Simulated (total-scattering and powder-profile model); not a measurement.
# Distances between atoms in Bi₂S₂O: the function G(r)

Bi₂S₂O, tetragonal, space group P4/nmm (No. 129), a = 3.954 Å and c = 14.051 Å (computed by DFT). The reduced pair distribution function G(r) below was computed from this structure for X-rays, with data up to Q = 27 Å⁻¹.

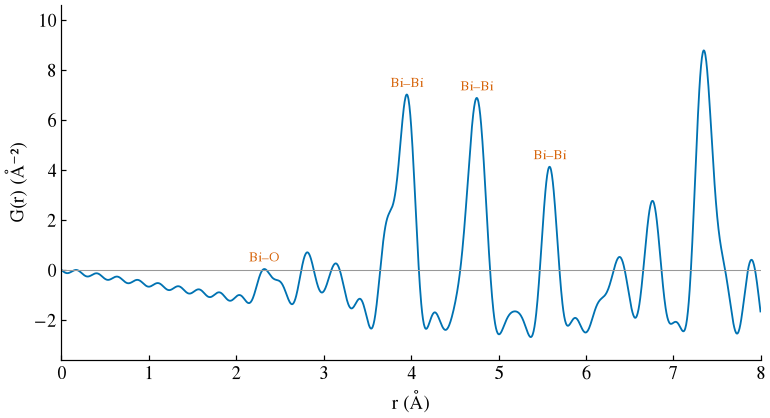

Bi–O pairs make the first peak, at 2.32 Å. In the structure Bi has on average two O neighbours at 2.34 Å. Bi–S pairs at 2.52 Å lie under the same peak or beside it. Next come O–O pairs at 2.80 Å and Bi–S pairs at 2.82 Å. With X-rays a pair counts by the product of its electrons: Bi–Bi weighs 108 times as much as O–O. Below the first distance there are no pairs, so G(r) falls along −4πρ₀r, here with ρ₀ = 0.046 atoms/Å³; the ripples on that line and between the peaks come from the cut at Q = 27 Å⁻¹.
